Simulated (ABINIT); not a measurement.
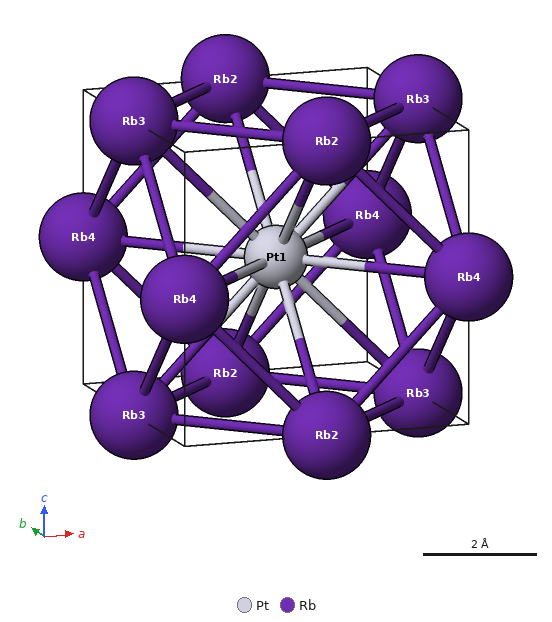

The input geometry (ball-and-stick view of the cell of the calculation, seen slightly off an axis; atoms are numbered from 1 in the order of the input). An atom can appear more than once, as a periodic image. Near neighbours in the periodic cell (some may lie outside the picture): Pt has 12 Rb at 3.78 Å; Rb has 4 Pt at 3.78 Å and 8 Rb at 3.78 Å.

# Positron calculation of Rb3Pt (part 1 of 2)

The run: positron calculation of Rb3Pt (Pm-3m, 4 atoms in the cell). Method and program: Kohn-Sham DFT of a periodic cell, LDA-Teter, JTH PAW LDA v2.0, no spin polarisation (ABINIT 10.8.3).

The structure derives from a Materials Project entry. The geometry was changed: volume scaled by 0.92.

## Input
```
# Datasets
ndtset 2

# Pseudopotentials
pp_dirpath "./"
pseudos "Pt.LDA_PW-JTH.xml, Rb.LDA_PW-JTH.xml"

# Structure
acell 5.3480617117 5.3480617117 5.3480617117 Angstrom
rprim
     1.0000000000     0.0000000000     0.0000000000
     0.0000000000     1.0000000000     0.0000000000
     0.0000000000     0.0000000000     1.0000000000
ntypat 2
znucl 78 37
natom 4
typat 1 2 2 2
chkprim 0
chksymtnons 0
tolsym 1.0e-6
xred
            1/2            1/2            1/2
            1/2            0.0            0.0
            0.0            1/2            0.0
            0.0            0.0            1/2

# Plane-wave basis
ecut 16.0
pawecutdg 32.0

# Exchange and correlation
ixc 1

# SCF cycle
nstep 80
diemix 0.2

# Output
iomode 3
prteig 0
prtebands 0
prtwf 0

# Dataset 1: electrons
kptopt1 1
ngkpt1 4 4 4
nshiftk1 1
shiftk1 0.0 0.0 0.0
nband1 23
occopt1 3
tsmear1 0.00734986
tolvrs1 1.0e-10
prtden1 1

# Dataset 2: positron in the electrons' density
positron2 1
ixcpositron2 11
getden2 1
kptopt2 0
nkpt2 1
kpt2 0.0 0.0 0.0
nband2 1
occopt2 2
occ2 1.0
posocc2 1.0
toldfe2 1.0e-7
nline2 10
nnsclo2 2
optforces2 0
optstress2 0
prtden2 0
```

Hardware: 1 thread of Intel Xeon (Granite Rapids), 16 GiB of memory available, shared host.

Command:
```bash
abinit run.abi > log 2>&1
```

## Output
```
.Version 10.8.3 of ABINIT
 DATASET    1 : space group Pm -3 m (#221); Bravais cP (primitive cubic)
================================================================================
 Values of the parameters that define the memory need for DATASET  1.
     intxc =       0    ionmov =       0      iscf =      17    lmnmax =      18
     lnmax =       6     mgfft =      40  mpssoang =       3    mqgrid =    3001
     natom =       4  nloc_mem =       2    nspden =       1   nspinor =       1
    nsppol =       1      nsym =      48    n1xccc =       1    ntypat =       2
    occopt =       3   xclevel =       1
       mpw =        3171          nfft =       64000          nkpt =          10
 PAW method is used; the additional fine FFT grid is defined by:
   mgfftf=        54    nfftf =    157464
================================================================================
================================================================================

 DATASET    2 : space group Pm -3 m (#221); Bravais cP (primitive cubic)
================================================================================
 Values of the parameters that define the memory need for DATASET  2.
     intxc =       0    ionmov =       0      iscf =      17    lmnmax =      18
     lnmax =       6     mgfft =      40  mpssoang =       3    mqgrid =    3001
     natom =       4  nloc_mem =       2    nspden =       1   nspinor =       1
    nsppol =       1      nsym =      48    n1xccc =       1    ntypat =       2
    occopt =       2   xclevel =       1
       mpw =        1560          nfft =       64000          nkpt =           1
 PAW method is used; the additional fine FFT grid is defined by:
   mgfftf=        54    nfftf =    157464
================================================================================
================================================================================

--------------------------------------------------------------------------------
------------- Echo of variables that govern the present computation ------------
--------------------------------------------------------------------------------
 -outvars: echo values of preprocessed input variables --------
            acell      1.0106371940E+01  1.0106371940E+01  1.0106371940E+01 Bohr
              amu      1.95080000E+02  8.54678000E+01
          chkprim           0
      chksymtnons           0
           diemix      2.00000000E-01
             ecut      1.60000000E+01 Hartree
           getden1          0
           getden2          1
      ixcpositron1          1
      ixcpositron2         11
           jdtset        1    2
           kptopt1          1
           kptopt2          0
         kptrlatt        4    0    0      0    4    0      0    0    4
          kptrlen1     4.04254878E+01
          kptrlen2     3.00000000E+01
            natom           4
            nband1         23
            nband2          1
           ndtset           2
            ngfft          40      40      40
          ngfftdg          54      54      54
             nkpt1         10
             nkpt2          1
            nline1          4
            nline2         10
           nnsclo1          0
           nnsclo2          2
            nstep          80
             nsym          48
           ntypat           2
           occopt1          3
           occopt2          2
        optforces1          2
        optforces2          0
        optstress1          1
        optstress2          0
        pawecutdg      3.20000000E+01 Hartree
         positron1          0
         positron2          1
           prtden1          1
           prtden2          0
        prtebands           0
           prteig           0
            prtwf           0
           shiftk1     0.00000000E+00  0.00000000E+00  0.00000000E+00
           shiftk2     5.00000000E-01  5.00000000E-01  5.00000000E-01
          spgroup         221
           toldfe1     0.00000000E+00 Hartree
           toldfe2     1.00000000E-07 Hartree
           tolsym      1.00000000E-06
           tolvrs1     1.00000000E-10
           tolvrs2     0.00000000E+00
           tsmear1     7.34986000E-03 Hartree
           tsmear2     1.00000000E-02 Hartree
            typat      1  2  2  2
           useylm           1
           xangst      2.6740308558E+00  2.6740308558E+00  2.6740308558E+00
                       2.6740308558E+00  0.0000000000E+00  0.0000000000E+00
                       0.0000000000E+00  2.6740308558E+00  0.0000000000E+00
                       0.0000000000E+00  0.0000000000E+00  2.6740308558E+00
            xcart      5.0531859698E+00  5.0531859698E+00  5.0531859698E+00
                       5.0531859698E+00  0.0000000000E+00  0.0000000000E+00
                       0.0000000000E+00  5.0531859698E+00  0.0000000000E+00
                       0.0000000000E+00  0.0000000000E+00  5.0531859698E+00
             xred      5.0000000000E-01  5.0000000000E-01  5.0000000000E-01
                       5.0000000000E-01  0.0000000000E+00  0.0000000000E+00
                       0.0000000000E+00  5.0000000000E-01  0.0000000000E+00
                       0.0000000000E+00  0.0000000000E+00  5.0000000000E-01
            znucl       78.00000   37.00000

================================================================================

 chkinp: Checking input parameters for consistency, jdtset=   1.

 chkinp: Checking input parameters for consistency, jdtset=   2.

================================================================================
== DATASET  1 ==================================================================

--- !DatasetInfo
iteration_state: {dtset: 1, }
dimensions: {natom: 4, nkpt: 10, mband: 23, nsppol: 1, nspinor: 1, nspden: 1, mpw: 3171, }
cutoff_energies: {ecut:  16.0, pawecutdg:  32.0, }
electrons: {nelect:   3.70000000E+01, charge:   0.00000000E+00, occopt:   3.00000000E+00, tsmear:   7.34986000E-03, }
meta: {optdriver: 0, ionmov: 0, optcell: 0, iscf: 17, paral_kgb: 0, }
...

 Exchange-correlation functional for the present dataset will be:
  LDA: new Teter (4/93) with spin-polarized option - ixc=1
  S. Goedecker, M. Teter, J. Huetter, PRB 54, 1703 (1996)

 Real(R)+Recip(G) space primitive vectors, cartesian coordinates (Bohr,Bohr^-1):
 R(1)= 10.1063719  0.0000000  0.0000000  G(1)=  0.0989475  0.0000000  0.0000000
 R(2)=  0.0000000 10.1063719  0.0000000  G(2)=  0.0000000  0.0989475  0.0000000
 R(3)=  0.0000000  0.0000000 10.1063719  G(3)=  0.0000000  0.0000000  0.0989475
 Unit cell volume ucvol=  1.0322522E+03 bohr^3
 Angles (23,13,12)=  9.00000000E+01  9.00000000E+01  9.00000000E+01 degrees

 Coarse grid specifications (used for wave-functions):

 getcut: wavevector=  0.0000  0.0000  0.0000  ngfft=  40  40  40
         ecut(hartree)=     16.000   => boxcut(ratio)=   2.19806

 Fine grid specifications (used for densities):

 getcut: wavevector=  0.0000  0.0000  0.0000  ngfft=  54  54  54
         ecut(hartree)=     32.000   => boxcut(ratio)=   2.09826

--- Pseudopotential description ------------------------------------------------
- pspini: atom type   1  psp file is ./Pt.LDA_PW-JTH.xml
 Pseudopotential format is: paw10
 basis_size (lnmax)=  6 (lmn_size= 18), orbitals=   0   0   1   1   2   2
 Spheres core radius: rc_sph= 2.51621648
 Shapefunction is SIN type: shapef(r)=[sin(pi*r/rshp)/(pi*r/rshp)]**2
 Radius for shape functions =  2.25451594
 Compensation charge density is not taken into account in XC energy/potential

- pspini: atom type   2  psp file is ./Rb.LDA_PW-JTH.xml
 Pseudopotential format is: paw10
 basis_size (lnmax)=  5 (lmn_size= 13), orbitals=   0   0   1   1   2
 Spheres core radius: rc_sph= 2.31324876
 Shapefunction is BESSEL type: shapef(r,l)=aa(1,l)*jl(q(1,l)*r)+aa(2,l)*jl(q(2,l)*r)
 Radius for shape functions =  1.75956284
 Compensation charge density is not taken into account in XC energy/potential

   6.63960664E+03                                ecore*ucvol(ha*bohr**3)
--------------------------------------------------------------------------------

================================================================================

--- !BeginCycle
iteration_state: {dtset: 1, }
solver: {iscf: 17, nstep: 80, nline: 4, wfoptalg: 10, }
tolerances: {tolvrs: 1.00E-10, }
...

     iter   Etot(hartree)      deltaE(h)  residm     nres2
 ETOT  1  -100.46068376058    -1.005E+02 5.268E-02 3.338E+00
 ETOT  2  -100.64023366087    -1.795E-01 5.075E-03 1.162E+00
 ETOT  3  -100.63022488706     1.001E-02 9.236E-04 6.766E-01
 ETOT  4  -100.62004354257     1.018E-02 4.551E-04 3.161E-01
 ETOT  5  -100.62059913904    -5.556E-04 2.966E-04 3.947E-01
 ETOT  6  -100.62003774374     5.614E-04 2.493E-04 2.807E-01
 ETOT  7  -100.61402535211     6.012E-03 3.298E-03 6.992E-03
 ETOT  8  -100.61445219512    -4.268E-04 1.658E-04 4.411E-02
 ETOT  9  -100.61422427356     2.279E-04 2.058E-04 5.469E-03
 ETOT 10  -100.61419336249     3.091E-05 2.234E-04 9.886E-04
 ETOT 11  -100.61419402750    -6.650E-07 2.003E-04 1.010E-03
 ETOT 12  -100.61418765632     6.371E-06 1.778E-04 9.459E-05
 ETOT 13  -100.61418840275    -7.464E-07 1.642E-04 2.132E-04
 ETOT 14  -100.61418696202     1.441E-06 1.194E-04 3.416E-05
 ETOT 15  -100.61418695973     2.287E-09 1.081E-04 2.146E-05
 ETOT 16  -100.61418695463     5.104E-09 7.009E-05 2.839E-05
 ETOT 17  -100.61418689540     5.923E-08 6.221E-05 6.601E-06
 ETOT 18  -100.61418685955     3.585E-08 3.784E-05 3.198E-07
 ETOT 19  -100.61418686520    -5.649E-09 3.319E-05 1.543E-07
 ETOT 20  -100.61418686418     1.012E-09 1.972E-05 6.494E-08
 ETOT 21  -100.61418686370     4.852E-10 1.708E-05 2.235E-08
 ETOT 22  -100.61418686376    -5.795E-11 1.009E-05 1.068E-08
 ETOT 23  -100.61418686380    -4.347E-11 8.651E-06 8.586E-09
 ETOT 24  -100.61418686379     1.472E-11 5.134E-06 2.690E-09
 ETOT 25  -100.61418686378     7.773E-12 4.359E-06 1.725E-09
 ETOT 26  -100.61418686376     2.051E-11 2.607E-06 2.679E-09
 ETOT 27  -100.61418686376     5.684E-13 2.194E-06 1.265E-09
 ETOT 28  -100.61418686376    -5.116E-13 1.324E-06 6.539E-10
 ETOT 29  -100.61418686376    -4.732E-12 1.105E-06 2.167E-10
 ETOT 30  -100.61418686376    -1.734E-12 6.726E-07 1.189E-10
 ETOT 31  -100.61418686377    -1.350E-12 5.576E-07 4.823E-11

 At SCF step   31       nres2   =  4.82E-11 < tolvrs=  1.00E-10 =>converged.

 Cartesian components of stress tensor (hartree/bohr^3)
  sigma(1 1)=  4.54706528E-05  sigma(3 2)=  0.00000000E+00
  sigma(2 2)=  4.54706528E-05  sigma(3 1)=  0.00000000E+00
  sigma(3 3)=  4.54706528E-05  sigma(2 1)=  0.00000000E+00

--- !ResultsGS
iteration_state: {dtset: 1, }
comment   : Summary of ground state results
lattice_vectors:
- [ 10.1063719,   0.0000000,   0.0000000, ]
- [  0.0000000,  10.1063719,   0.0000000, ]
- [  0.0000000,   0.0000000,  10.1063719, ]
lattice_lengths: [  10.10637,   10.10637,   10.10637, ]
lattice_angles: [ 90.000,  90.000,  90.000, ] # degrees, (23, 13, 12)
lattice_volume:   1.0322522E+03
convergence: {deltae: -1.350E-12, res2:  4.823E-11, residm:  5.576E-07, diffor: null, }
etotal    :  -1.00614187E+02
entropy   :   0.00000000E+00
fermie    :   4.89966534E-02
cartesian_stress_tensor: # hartree/bohr^3
- [  4.54706528E-05,   0.00000000E+00,   0.00000000E+00, ]
- [  0.00000000E+00,   4.54706528E-05,   0.00000000E+00, ]
- [  0.00000000E+00,   0.00000000E+00,   4.54706528E-05, ]
pressure_GPa:  -1.3378E+00
xred      :
- [  5.0000E-01,   5.0000E-01,   5.0000E-01, Pt]
- [  5.0000E-01,   0.0000E+00,   0.0000E+00, Rb]
- [  0.0000E+00,   5.0000E-01,   0.0000E+00, Rb]
- [  0.0000E+00,   0.0000E+00,   5.0000E-01, Rb]
cartesian_forces: # hartree/bohr
- [ -0.00000000E+00,  -0.00000000E+00,  -0.00000000E+00, ]
- [ -0.00000000E+00,  -0.00000000E+00,  -0.00000000E+00, ]
- [ -0.00000000E+00,  -0.00000000E+00,  -0.00000000E+00, ]
- [ -0.00000000E+00,  -0.00000000E+00,  -0.00000000E+00, ]
force_length_stats: {min:   0.00000000E+00, max:   0.00000000E+00, mean:   0.00000000E+00, }
...

 Integrated electronic density in atomic spheres:
 ------------------------------------------------
 Atom  Sphere_radius  Integrated_density
    1        2.51622          8.45117178
    2        2.31325          6.87063431
    3        2.31325          6.87063431
    4        2.31325          6.87063431

================================================================================
```

Time and hardware: the ABINIT run behind this (4 atoms in its input) took 37 s of wall time on one thread of Intel Xeon 6975P-C (Granite Rapids). The machine was shared, so the time is rough.
